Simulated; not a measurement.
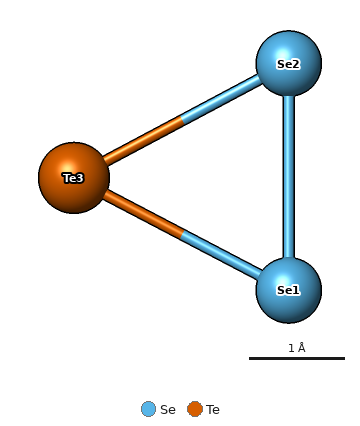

*The structure as given in the input (ball-and-stick view, seen on its broad side; atoms are numbered from 1 in the order of the input).*

# Molecular dynamics of TeSe$_{2}$

TeSe$_{2}$, computed with RKS BLYP-d4/def2-SVP.

The geometry comes from this level: B3LYP-D4/def2-TZVP. Figures and captions count atoms from 1; the log counts them from 0 in places.

## Output
```
Functional definition: BLYP
  name "BLYP"
  cite "Becke, Phys. Rev. A 38, 3098 (1988) doi:10.1103/PhysRevA.38.3098"
  cite "Lee, Yang & Parr, Phys. Rev. B 37, 785 (1988) doi:10.1103/PhysRevB.37.785"
  parameter beta = 0.0042
  parameter a = 0.04918
  parameter b = 0.132
  parameter c = 0.2533
  parameter d = 0.349
  exchange = b88_x(beta = beta)
  correlation = lyp_c(a = a, b = b, c = c, d = d)
these checks for a lower state are left out or cut short: starts
1012 factors; their error is unknown
mean field evaluation 1: about -137977.5925 eV, gradient 1.4e1 eV
mean field evaluation 2: about -137976.9319 eV, gradient 1.6e1 eV
mean field evaluation 4: about -137977.9189 eV, gradient 7.3e-1 eV
mean field evaluation 8: about -137977.7293 eV, gradient 1.6e-2 eV
mean field -137977.72933142 eV, -5070.5880282658 hartree, gradient 1.9e-5 eV, S^2 0.000000; 0 other end points of the search recorded, 0 dependent functions left out
the calculation of the forces begins
reference -137977.72959774 eV, -5070.5880380527 hartree; 46, 46 occupied and 44, 44 virtual orbitals, 1012 factors
md step     0: t =     0.00 fs  T =   466.7 K  F+E_penalty+E_count = -137978.04364092 eV  E_kin = 0.180964 eV  (24 SCF iters)
these checks for a lower state are left out or cut short: starts, cluster_reference, orbital_swaps, neighbouring_geometries, increment
1012 factors; their error is unknown
mean field evaluation 16: about -137977.9184 eV, gradient 1.9e-1 eV
mean field -137977.72615855 eV, -5070.5879116648 hartree, gradient 8.0e-5 eV, S^2 0.000000; 0 other end points of the search recorded, 0 dependent functions left out
[... from here on the field's lines of each further geometry are left out, up to the last ...]
md step     1: t =     0.50 fs  T =   436.0 K  F+E_penalty+E_count = -137978.04050090 eV  E_kin = 0.169054 eV  (29 SCF iters)
md step     2: t =     1.00 fs  T =   436.5 K  F+E_penalty+E_count = -137978.03736872 eV  E_kin = 0.169273 eV  (29 SCF iters)
md step     3: t =     1.50 fs  T =   389.5 K  F+E_penalty+E_count = -137978.03423164 eV  E_kin = 0.151042 eV  (29 SCF iters)
md step     4: t =     2.00 fs  T =   378.1 K  F+E_penalty+E_count = -137978.03101074 eV  E_kin = 0.146627 eV  (29 SCF iters)
md step     5: t =     2.50 fs  T =   376.1 K  F+E_penalty+E_count = -137978.02781151 eV  E_kin = 0.145837 eV  (21 SCF iters)
md step     6: t =     3.00 fs  T =   425.1 K  F+E_penalty+E_count = -137978.02468894 eV  E_kin = 0.164845 eV  (21 SCF iters)
md step     7: t =     3.50 fs  T =   389.7 K  F+E_penalty+E_count = -137978.02156753 eV  E_kin = 0.151112 eV  (21 SCF iters)
md step     8: t =     4.00 fs  T =   425.2 K  F+E_penalty+E_count = -137978.01850298 eV  E_kin = 0.164889 eV  (21 SCF iters)
md step     9: t =     4.50 fs  T =   461.5 K  F+E_penalty+E_count = -137978.01521936 eV  E_kin = 0.178946 eV  (21 SCF iters)
md step    10: t =     5.00 fs  T =   375.0 K  F+E_penalty+E_count = -137978.01199574 eV  E_kin = 0.145435 eV  (21 SCF iters)
md step    11: t =     5.50 fs  T =   422.9 K  F+E_penalty+E_count = -137978.00887643 eV  E_kin = 0.164002 eV  (21 SCF iters)
md step    12: t =     6.00 fs  T =   367.0 K  F+E_penalty+E_count = -137978.00566779 eV  E_kin = 0.142309 eV  (21 SCF iters)
md step    13: t =     6.50 fs  T =   339.8 K  F+E_penalty+E_count = -137978.00256520 eV  E_kin = 0.131784 eV  (21 SCF iters)
md step    14: t =     7.00 fs  T =   347.4 K  F+E_penalty+E_count = -137977.99953514 eV  E_kin = 0.134697 eV  (21 SCF iters)
the calculation of the forces begins
reference -137977.68207628 eV, -5070.5862916715 hartree; 46, 46 occupied and 44, 44 virtual orbitals, 1012 factors
these checks for a lower state are left out or cut short: starts
1012 factors; their error is unknown
mean field evaluation 96: about -137977.6818 eV, gradient 3.5e-5 eV
mean field -137977.68181069 eV, -5070.5862819112 hartree, gradient 3.5e-5 eV, S^2 0.000000; 0 other end points of the search recorded, 0 dependent functions left out
the calculation of the forces begins
reference -137977.68207628 eV, -5070.5862916715 hartree; 46, 46 occupied and 44, 44 virtual orbitals, 1012 factors
md step    15: t =     7.50 fs  T =   304.5 K  F+E_penalty+E_count = -137977.99645802 eV  E_kin = 0.118063 eV  (13 SCF iters)
```

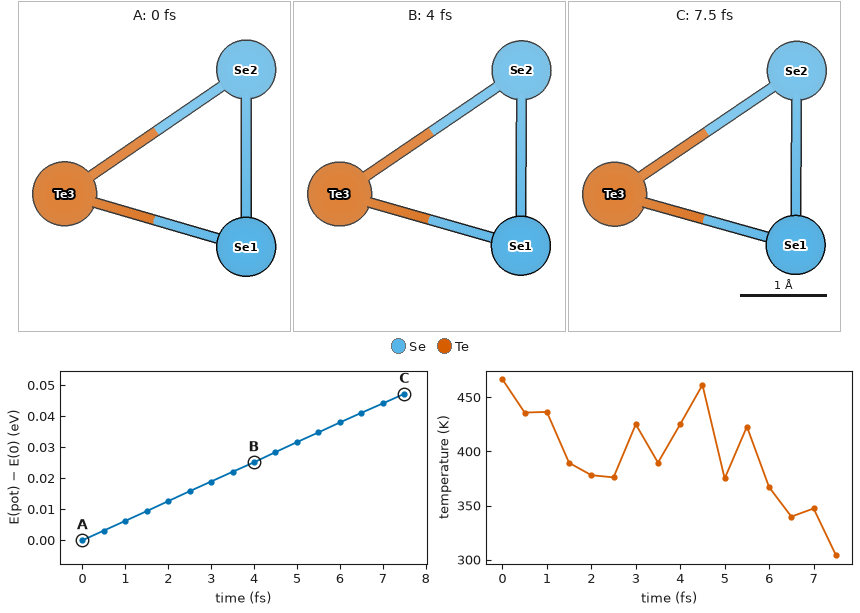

*Frames of the molecular dynamics (ball-and-stick, seen at a tilt) above the curves, on which the letters mark them.*

The trajectory kept here has 16 frames over 7.5 fs. The temperature starts at 467 K, ranges from 304 to 467 K and averages 380 K over the second half. The potential energy ends 0.047 eV above its first value. After an unweighted best fit of the last frame on the first, the root-mean-square displacement is 0.02 Å.

```
Total energy: -137977.99672361 eV, -5070.5978547474 hartree
Atom 0 at    -0.180409     1.291861    -0.486164 Å, force    -0.052027     1.483283    -0.569921 eV/Å
Atom 1 at    -1.186727    -0.651174     0.360125 Å, force    -0.994209    -0.865895     0.427789 eV/Å
Atom 2 at     1.366204    -0.634355     0.116682 Å, force     1.046236    -0.617388     0.142132 eV/Å
Dipole moment:     0.164976    -0.074541     0.013573 e Å
Checks for a lower state left out: starts
```

## Trajectory as extended XYZ (Å, eV, eV/Å), 16 frames, from step=0 to step=15
```
3
Properties=species:S:1:pos:R:3:forces:R:3 step=0 time_fs=0.0 energy=-137978.04364 temperature=466.7
Se   -0.1776    1.3148   -0.4901   -0.1548   0.8439  -0.3102
Se   -1.1850   -0.6688    0.3859   -0.7856  -0.3981   0.2383
Te    1.3626   -0.6460    0.1042    0.9404  -0.4459   0.0719
3
Properties=species:S:1:pos:R:3:forces:R:3 step=1 time_fs=0.5 energy=-137978.04050 temperature=436.0
Se   -0.1779    1.3128   -0.4897   -0.1443   0.8937  -0.3308
Se   -1.1847   -0.6672    0.3843   -0.8092  -0.4364   0.2551
Te    1.3626   -0.6458    0.1049    0.9535  -0.4574   0.0757
3
Properties=species:S:1:pos:R:3:forces:R:3 step=2 time_fs=1.0 energy=-137978.03737 temperature=436.5
Se   -0.1783    1.3107   -0.4894   -0.1346   0.9427  -0.3510
Se   -1.1846   -0.6657    0.3827   -0.8300  -0.4736   0.2712
Te    1.3627   -0.6454    0.1057    0.9645  -0.4692   0.0798
3
Properties=species:S:1:pos:R:3:forces:R:3 step=3 time_fs=1.5 energy=-137978.03423 temperature=389.5
Se   -0.1786    1.3088   -0.4890   -0.1262   0.9908  -0.3707
Se   -1.1847   -0.6642    0.3811   -0.8480  -0.5091   0.2862
Te    1.3628   -0.6449    0.1064    0.9742  -0.4817   0.0845
3
Properties=species:S:1:pos:R:3:forces:R:3 step=4 time_fs=2.0 energy=-137978.03101 temperature=378.1
Se   -0.1789    1.3070   -0.4886   -0.1192   1.0380  -0.3899
Se   -1.1848   -0.6629    0.3797   -0.8651  -0.5432   0.3006
Te    1.3628   -0.6443    0.1071    0.9843  -0.4949   0.0893
3
Properties=species:S:1:pos:R:3:forces:R:3 step=5 time_fs=2.5 energy=-137978.02781 temperature=376.1
Se   -0.1791    1.3052   -0.4883   -0.1127   1.0836  -0.4084
Se   -1.1850   -0.6616    0.3781   -0.8809  -0.5758   0.3142
Te    1.3629   -0.6437    0.1078    0.9936  -0.5078   0.0942
3
Properties=species:S:1:pos:R:3:forces:R:3 step=6 time_fs=3.0 energy=-137978.02469 temperature=425.1
Se   -0.1794    1.3036   -0.4880   -0.1062   1.1284  -0.4266
Se   -1.1853   -0.6603    0.3764   -0.8940  -0.6080   0.3273
Te    1.3631   -0.6428    0.1086    1.0002  -0.5204   0.0993
3
Properties=species:S:1:pos:R:3:forces:R:3 step=7 time_fs=3.5 energy=-137978.02157 temperature=389.7
Se   -0.1796    1.3020   -0.4876   -0.1009   1.1726  -0.4444
Se   -1.1856   -0.6592    0.3748   -0.9052  -0.6390   0.3396
Te    1.3633   -0.6419    0.1095    1.0061  -0.5336   0.1048
3
Properties=species:S:1:pos:R:3:forces:R:3 step=8 time_fs=4.0 energy=-137978.01850 temperature=425.2
Se   -0.1798    1.3005   -0.4872   -0.0956   1.2142  -0.4611
Se   -1.1858   -0.6582    0.3730   -0.9165  -0.6684   0.3511
Te    1.3636   -0.6409    0.1104    1.0121  -0.5458   0.1100
3
Properties=species:S:1:pos:R:3:forces:R:3 step=9 time_fs=4.5 energy=-137978.01522 temperature=461.5
Se   -0.1799    1.2991   -0.4870   -0.0882   1.2568  -0.4783
Se   -1.1860   -0.6570    0.3710   -0.9299  -0.7000   0.3636
Te    1.3639   -0.6400    0.1114    1.0181  -0.5568   0.1148
3
Properties=species:S:1:pos:R:3:forces:R:3 step=10 time_fs=5.0 energy=-137978.01200 temperature=375.0
Se   -0.1802    1.2977   -0.4867   -0.0799   1.2982  -0.4953
Se   -1.1862   -0.6558    0.3691   -0.9422  -0.7317   0.3760
Te    1.3643   -0.6392    0.1124    1.0221  -0.5665   0.1192
3
Properties=species:S:1:pos:R:3:forces:R:3 step=11 time_fs=5.5 energy=-137978.00888 temperature=422.9
Se   -0.1806    1.2964   -0.4866   -0.0717   1.3379  -0.5116
Se   -1.1864   -0.6548    0.3673   -0.9531  -0.7622   0.3880
Te    1.3647   -0.6382    0.1132    1.0248  -0.5757   0.1236
3
Properties=species:S:1:pos:R:3:forces:R:3 step=12 time_fs=6.0 energy=-137978.00567 temperature=367.0
Se   -0.1807    1.2950   -0.4864   -0.0648   1.3776  -0.5277
Se   -1.1865   -0.6538    0.3655   -0.9635  -0.7918   0.3994
Te    1.3652   -0.6373    0.1141    1.0283  -0.5858   0.1283
3
Properties=species:S:1:pos:R:3:forces:R:3 step=13 time_fs=6.5 energy=-137978.00257 temperature=339.8
Se   -0.1807    1.2938   -0.4862   -0.0598   1.4147  -0.5425
Se   -1.1866   -0.6530    0.3636   -0.9733  -0.8182   0.4094
Te    1.3656   -0.6364    0.1149    1.0331  -0.5965   0.1331
3
Properties=species:S:1:pos:R:3:forces:R:3 step=14 time_fs=7.0 energy=-137977.99954 temperature=347.4
Se   -0.1806    1.2928   -0.4862   -0.0562   1.4494  -0.5564
Se   -1.1867   -0.6521    0.3619   -0.9831  -0.8421   0.4186
Te    1.3659   -0.6353    0.1158    1.0393  -0.6073   0.1378
3
Properties=species:S:1:pos:R:3:forces:R:3 step=15 time_fs=7.5 energy=-137977.99646 temperature=304.5
Se   -0.1804    1.2919   -0.4862   -0.0520   1.4833  -0.5699
Se   -1.1867   -0.6512    0.3601   -0.9942  -0.8659   0.4278
Te    1.3662   -0.6344    0.1167    1.0462  -0.6174   0.1421
```

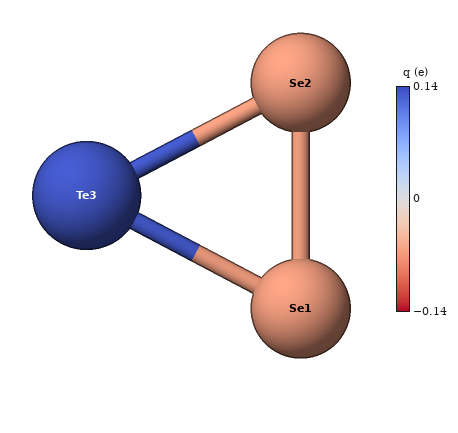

*Mulliken charges, as the colour of each atom (ball-and-stick view, seen on its broad side; atoms are numbered from 1 in the order of the input).*

By element: Se −0.07 and Te +0.13 e.

The run was set up as follows.

## Input file
```yaml
crystal:
  periodic: [false, false, false]
  atoms:
    - {symbol: Se, position_ang: [-0.177581, 1.314800, -0.490069]}
    - {symbol: Se, position_ang: [-1.184997, -0.668779, 0.385897]}
    - {symbol: Te, position_ang: [1.362578, -0.646021, 0.104172]}
basis:
  gaussian: {orbitals: def2-SVP}
hamiltonian: {xc: {name: BLYP}, dispersion: d4}
md: {timestep: 0.5 fs, n_steps: 15, ensemble: nvt_langevin, temperature: 700, initial_velocities: maxwell_boltzmann, friction: 0.01, seed: 656}
scf: {omitted_lower_state_checks: [starts]}
```

Run as:
```bash
dft run in.yaml --threads 4 --pin off --events-out ev --progress --plain --max-ram 3916MiB
```

## Key numbers

```csv
quantity,value
outcome,finished
mean temperature over the second half,380 K
trajectory,"15 steps, 7.5 fs"
ensemble,nvt_langevin
temperature in the input,700 K
time step,0.5 fs
potential energy (last step),−137977.9967 eV
mean-field energy (last step),−137977.6821 eV
dispersion energy (last step),−0.3146 eV
SCF solution under orbital rotations (last step),stable
largest force (length of the vector) (last step),1.590 eV/Å
dipole moment (last step),0.87 D
hardware,"4 threads of Arm Neoverse V1, 23 GiB of memory available, shared host"
wall time,11 s (CPU time 36 s)
peak memory,0.34 GiB
```

## Notes

So short a trajectory is not equilibrated. The logged temperature at the start can lie below the typed one, since it is counted over all degrees of freedom. The temperature stays far from the 700 K of the thermostat over the second half: the run isn't equilibrated.
